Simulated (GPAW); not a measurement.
# O K-edge XANES of ZrO2 (Cubic zirconia, Fm-3m), part 4 of 4

Aim: the dependence of the O K near-edge features of ZrO2 (Cubic zirconia, Fm-3m) on volume.

GPAW 26.7.0; X-ray absorption from dipole matrix elements to empty bands, plane-wave PAW PBE.

So far. Step 10 (Spectrum with FCH, O atom 2): Against the first run the r.m.s. difference is 12 %. The highest intensity below 16 eV goes from 3.6 eV (2.97) to 3.4 eV (2.96).

The database entry behind the starting cell differs from later determinations by our own check (about 0.5 % short), so it need not match the best structure at ambient conditions.

**12. Spectrum with FCH, O atom 2**

Shorter bonds are expected to push antibonding states and scattering resonances up, and longer ones down; the cell is scaled to test that.

Changed against the first core-hole run: volume scale from 1 to 1.06.

xas.py reads:

```python
import numpy as np
from ase import Atoms
from ase.parallel import parprint, paropen
from gpaw import GPAW, PW, FermiDirac, Mixer, MixerDif, setup_paths
from gpaw.test import gen
setup_paths.insert(0, '.')
gen('O', name='fch1s', xcname='PBE', corehole=(1, 0, 1), write_xml=True)
from gpaw.mpi import world
world.barrier()

atoms = Atoms('Zr6O12',
    cell=[[2.5847185, 5.16943701, 2.5847185],
     [5.16943701, -2.5847185, -2.5847185],
     [-2.5847185, 5.16943701, -2.5847185]],
    scaled_positions=[[0, 0, 0],
     [0.5, 0.33333333, 0.16666667],
     [0, 0.66666667, 0.33333333],
     [0, 0.33333333, 0.66666667],
     [0.5, 0.66666667, 0.83333333],
     [0.5, 0, 0.5],
     [0.125, 0, 0.625],
     [0.625, 0.33333333, 0.79166667],
     [0.125, 0.66666667, 0.95833333],
     [0.125, 0.33333333, 0.29166667],
     [0.625, 0.66666667, 0.45833333],
     [0.625, 0, 0.125],
     [0.375, 0, 0.875],
     [0.875, 0.33333333, 0.04166667],
     [0.375, 0.66666667, 0.20833333],
     [0.375, 0.33333333, 0.54166667],
     [0.875, 0.66666667, 0.70833333],
     [0.875, 0, 0.375]],
    pbc=True)
atoms.calc = calc = GPAW(legacy_gpaw=True, mode=PW(500, force_complex_dtype=True), xc='PBE', setups={6: 'fch1s'},
    kpts={'size': (3, 4, 4), 'gamma': True}, occupations=FermiDirac(0.02),
    charge=0, mixer=Mixer(0.1, 5, 50), maxiter=150,
    convergence={'density': 0.0001, 'eigenstates': 1e-6}, txt='scf.txt')
energy = atoms.get_potential_energy() + calc.get_reference_energy()
ef = calc.get_fermi_level()
out = dict(energy=energy, fermi=ef, forces=atoms.get_forces().tolist())
parprint(f'all-electron energy {energy:.4f} eV, Fermi level {ef:.4f} eV')
ev = np.array([[calc.get_eigenvalues(k, s) for k in range(len(calc.get_ibz_k_points()))] for s in range(calc.get_number_of_spins())])
out['homo'], out['lumo'], out['counts'] = ev[ev < ef].max(), ev[ev > ef].min(), sorted(set((ev < ef).sum((0, 2)).tolist()))
out['filled'] = (ev[:, 0] < ef).sum(1).tolist()

from ase.units import Ha
from gpaw.xas import dipole_matrix_elements
nb = int(calc.get_number_of_electrons() / 2) + 156
top, nb = nb, nb + 8 + nb // 12
nscf = calc.fixed_density(kpts={'size': (4, 5, 5), 'gamma': True}, nbands=nb,
    convergence={'bands': top, 'eigenstates': 5e-3}, maxiter=60, txt='nscf.txt')
cell = atoms.cell.array
ops = [cell.T @ U.T @ np.linalg.inv(cell.T) for U in nscf.wfs.kd.symmetry.op_scc]
filled = [72]  # bands filled in the ground state, by spin
E = np.arange(-6, 34, 0.1)
fwhm = np.interp(E, [4, 25], [0.9, 3.5])
Y, X, zero, highest = 0, 0, 1e9, 1e9
for spin in range(nscf.get_number_of_spins()):
    wfs = nscf.wfs
    mine = wfs.bd.get_slice()  # this rank's bands
    A = dipole_matrix_elements(wfs.setups[6])
    eps = np.zeros((wfs.kd.nibzkpts, nb))
    d = np.zeros((3, A.shape[1], wfs.kd.nibzkpts, nb), complex)
    for kpt in wfs.kpt_u:
        if kpt.s == spin and 6 in kpt.P_ani:
            eps[kpt.k, mine] = kpt.eps_n * Ha
            d[:, :, kpt.k, mine] = (kpt.weight * wfs.nspins / 2) ** 0.5 * np.inner(A, kpt.P_ani[6])
    world.sum(eps)
    world.sum(d)
    T = np.einsum('amkn,bmkn->abkn', d, d.conj()).real
    T = sum(np.einsum('ai,ijkn,bj->abkn', R, T, R) for R in ops) / len(ops)
    empty = np.ones_like(eps, bool) & (np.arange(nb) >= filled[spin])
    zero, highest = min(zero, eps[empty].min()), min(highest, eps[:, top - 1].min())
    lines = [(eps, T, empty)] if spin == 0 else lines + [(eps, T, empty)]
for eps, T, empty in lines:
    f = np.einsum('aakn->akn', T).reshape(3, -1)
    x = eps.ravel() - zero
    w = np.interp(x, E, fwhm) / 2.35482
    g = np.exp(-0.5 * ((E[:, None] - x) / w) ** 2) / (w * (2 * np.pi) ** 0.5)
    Y = Y + (f * empty.ravel()) @ g.T
    X = X + (f * ~empty.ravel()) @ g.T
out.update(E=E.round(2).tolist(), xas=Y.tolist(), xes=X.tolist(), zero=zero, valid=highest - zero, nk=len(eps), nb=nb)
for i in range(0, len(E), 10):
    parprint(f'{E[i]:7.2f}', *(f'{v:10.3e}' for v in Y[:, i]))
import json
with paropen('out.json', 'w') as f:
    json.dump(out, f)
```

Launch:

```bash
OMP_NUM_THREADS=1 mpirun -n 4 gpaw python xas.py
```

Numbers of over 12 decimals in the logs are rounded to 6 here.

The program printed:

```text
Input parameters:
  convergence: {density: 0.0001,
                eigenstates: 1e-06}
  kpts: {gamma: True,
         size: (3, 4, 4)}
  maxiter: 150
  mixer: {backend: pulay,
          beta: 0.1,
          method: separate,
          nmaxold: 5,
          weight: 50}
  mode: {ecut: 500.0,
         force_complex_dtype: True,
         name: pw}
  occupations: {fixmagmom: False,
                name: fermi-dirac,
[...]
*p    :    -0.062351
*d    :     0.000000
--------------------------------

Diagonalizing with gridspacing h=0.050

state   all-electron     PAW
-------------------------------
2s:      -1.608483    -1.609927
2p:      -1.062351    -1.068630
*d:                   -0.061610
*f:                   -0.013338
-------------------------------
all-electron energy -611485.7521 eV, Fermi level 8.4068 eV
[...]
32.00  4.751e-05  4.750e-05  4.751e-05
  33.00  4.243e-05  4.241e-05  4.242e-05
[key lines of the parts left out:]
Converged after 19 iterations.
Dipole moment: (-0.139167, -0.074476, -0.139180) |e|*Ang
Free energy:   -188.896053
Fermi level: 8.40676
```

It took 6.2 min on 4 MPI ranks of Intel Xeon Platinum 8559C (Emerald Rapids), shared host; peak memory 0.86 GiB; 25 min of CPU time.

```csv
E (eV),first run,this run
-2.0,0.00,0.00
-1.0,0.00,0.00
0.0,0.61,0.69
1.0,1.17,0.96
2.0,0.14,0.44
3.0,2.05,2.75
4.0,2.53,1.90
5.0,1.10,0.65
6.0,0.65,0.62
7.0,0.70,0.70
8.0,0.45,0.44
9.0,0.29,0.50
10.0,0.73,1.21
11.0,1.40,1.31
12.0,1.38,1.23
13.0,1.33,1.23
14.0,1.14,1.04
15.0,0.95,0.91
16.0,0.89,0.88
17.0,0.83,0.80
18.0,0.70,0.67
19.0,0.61,0.67
20.0,0.69,0.83
21.0,0.90,1.05
22.0,1.11,1.13
23.0,1.13,0.98
24.0,0.94,0.71
25.0,0.69,0.52
26.0,0.52,0.45
27.0,0.46,0.46
28.0,0.47,0.51
29.0,0.50,0.61
30.0,0.59,0.75
31.0,0.72,0.82
32.0,0.80,0.77
```

The scaled spectrum changes by 22 % r.m.s. A shift of -0.2 eV leaves 14 %. The highest intensity below 16 eV goes from 3.6 eV (2.97) to 3.3 eV (2.94).

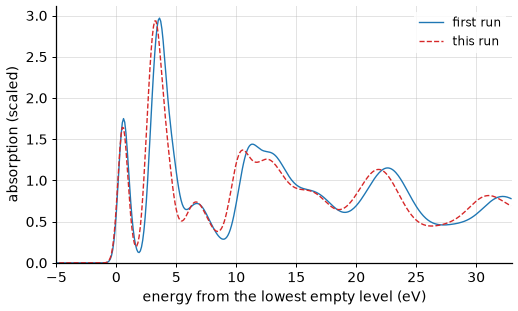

The effect of the change (volume scale from 1 to 1.06).

The photon energy of the zero moves by -0.18 eV.

**13. The volumes side by side**

```csv
volume,nearest distance (Å),shift of the zero (eV),maximum 1 (eV above own zero),maximum 2 (eV above own zero),maximum 3 (eV above own zero),maximum 4 (eV above own zero)
0.94,2.151,+0.17,0.7,4.0,12.2,23.5
0.97,2.173,+0.09,0.6,3.8,11.8,23.0
1,2.195,+0.00,0.6,3.6,11.3,22.6
1.03,2.217,-0.09,0.6,3.4,10.9,22.2
1.06,2.238,-0.18,0.5,3.3,10.5,21.9
```

The curves, each shifted by its zero's change so that they share one photon-energy axis, counted from the zero at V × 1:

| E (eV) | V × 0.94 | V × 0.97 | V × 1 | V × 1.03 | V × 1.06 |
| --- | --- | --- | --- | --- | --- |
| -2.0 | 0.00 | 0.00 | 0.00 | 0.00 | 0.00 |
| -1.0 | 0.00 | 0.00 | 0.00 | 0.00 | 0.01 |
| 0.0 | 0.24 | 0.40 | 0.61 | 0.87 | 1.13 |
| 1.0 | 1.74 | 1.48 | 1.17 | 0.86 | 0.60 |
| 2.0 | 0.16 | 0.11 | 0.14 | 0.35 | 0.76 |
| 3.0 | 0.64 | 1.32 | 2.05 | 2.64 | 2.92 |
| 4.0 | 2.92 | 2.91 | 2.53 | 2.04 | 1.62 |
| 5.0 | 1.81 | 1.45 | 1.10 | 0.77 | 0.55 |
| 6.0 | 0.92 | 0.73 | 0.65 | 0.64 | 0.67 |
| 7.0 | 0.76 | 0.72 | 0.70 | 0.69 | 0.66 |
| 8.0 | 0.54 | 0.49 | 0.45 | 0.41 | 0.40 |
| 9.0 | 0.28 | 0.26 | 0.29 | 0.39 | 0.60 |
| 10.0 | 0.25 | 0.43 | 0.73 | 1.06 | 1.30 |
| 11.0 | 0.85 | 1.20 | 1.40 | 1.39 | 1.27 |
| 12.0 | 1.49 | 1.48 | 1.38 | 1.29 | 1.24 |
| 13.0 | 1.49 | 1.40 | 1.33 | 1.26 | 1.20 |
| 14.0 | 1.35 | 1.25 | 1.14 | 1.06 | 1.00 |
| 15.0 | 1.10 | 1.00 | 0.95 | 0.92 | 0.90 |
| 16.0 | 0.92 | 0.90 | 0.89 | 0.88 | 0.87 |
| 17.0 | 0.86 | 0.84 | 0.83 | 0.81 | 0.78 |
| 18.0 | 0.76 | 0.73 | 0.70 | 0.67 | 0.66 |
| 19.0 | 0.62 | 0.61 | 0.61 | 0.64 | 0.68 |
| 20.0 | 0.58 | 0.62 | 0.69 | 0.78 | 0.87 |
| 21.0 | 0.69 | 0.80 | 0.90 | 1.00 | 1.08 |
| 22.0 | 0.91 | 1.03 | 1.11 | 1.14 | 1.12 |
| 23.0 | 1.12 | 1.16 | 1.13 | 1.05 | 0.93 |
| 24.0 | 1.15 | 1.07 | 0.94 | 0.80 | 0.67 |
| 25.0 | 0.97 | 0.83 | 0.69 | 0.57 | 0.50 |
| 26.0 | 0.73 | 0.60 | 0.52 | 0.47 | 0.45 |
| 27.0 | 0.55 | 0.49 | 0.46 | 0.46 | 0.47 |
| 28.0 | 0.48 | 0.47 | 0.47 | 0.49 | 0.52 |
| 29.0 | 0.48 | 0.48 | 0.50 | 0.56 | 0.64 |
| 30.0 | 0.49 | 0.52 | 0.59 | 0.68 | 0.77 |
| 31.0 | 0.54 | 0.62 | 0.72 | 0.79 | 0.82 |
| 32.0 | 0.65 | 0.75 | 0.80 | 0.80 | 0.75 |

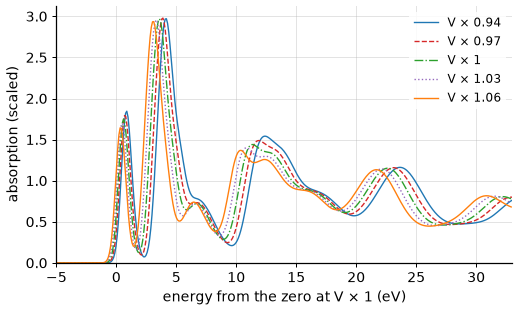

The edge at each volume, on one photon-energy scale.

**14. What came out**

| Quantity | Value |
| --- | --- |
| absorber and edge | O K, atom 2 of the ground-state input (counted from 1) |
| surroundings | 4 Zr at 2.20 Å (tetrahedral, site symmetry -43m) |
| highest intensity below 16 eV | 3.6 eV above the zero, height 2.97 |
| photon energy of the zero, with the added terms | 530.6 eV (raw 539.6 eV; uncertain by a few eV) |

**Reading.** From V × 0.94 to V × 1.06 the nearest distance grows by 0.088 Å and the zero moves by -0.36 eV. Above their own zero, the maxima move from 0.7 to 0.5 eV, from 4.0 to 3.3 eV, from 12.2 to 10.5 eV and from 23.5 to 21.9 eV. The O K edge of atom 2, with 4 Zr at 2.20 Å (tetrahedral, site symmetry -43m), has its highest intensity of the first 16 eV at 3.6 eV above the zero, near 534 eV in photon energy (uncertain by a few eV), 3.0 times the mean level of the first 20 eV (Gaussian full width 0.9 eV up to 4 eV, rising linearly to 3.5 eV at 25 eV). The holes are only 6.2 Å apart, so the shape is probably not converged with cell size; no larger cell was run here. The mesh is coarse (0.27 Å⁻¹ between points), so small maxima may be mesh ripples. The structure is a published determination, not relaxed.

[Banner, clock and machine lines of the logs are left out without a mark of their own.]

[Logs are printed without paths, hosts, clocks, repeated set-up lines and the standing remarks that a program may print on its own settings, such as how far it seeks lower states.]

[Hosts, paths, dates, database ids (printed as entryN), source tags and the programs' standing remarks are cut or masked in the printed files.]

[Lists of maxima count a maximum above −3 eV only where it reaches 4 % of the highest in the window and stands out from its surroundings by 2 % of it (1.5 % where it reaches 55 %); shoulders and weaker maxima are passed over, and of the rest the first, up to two pre-edge ones and the few strongest are named.]
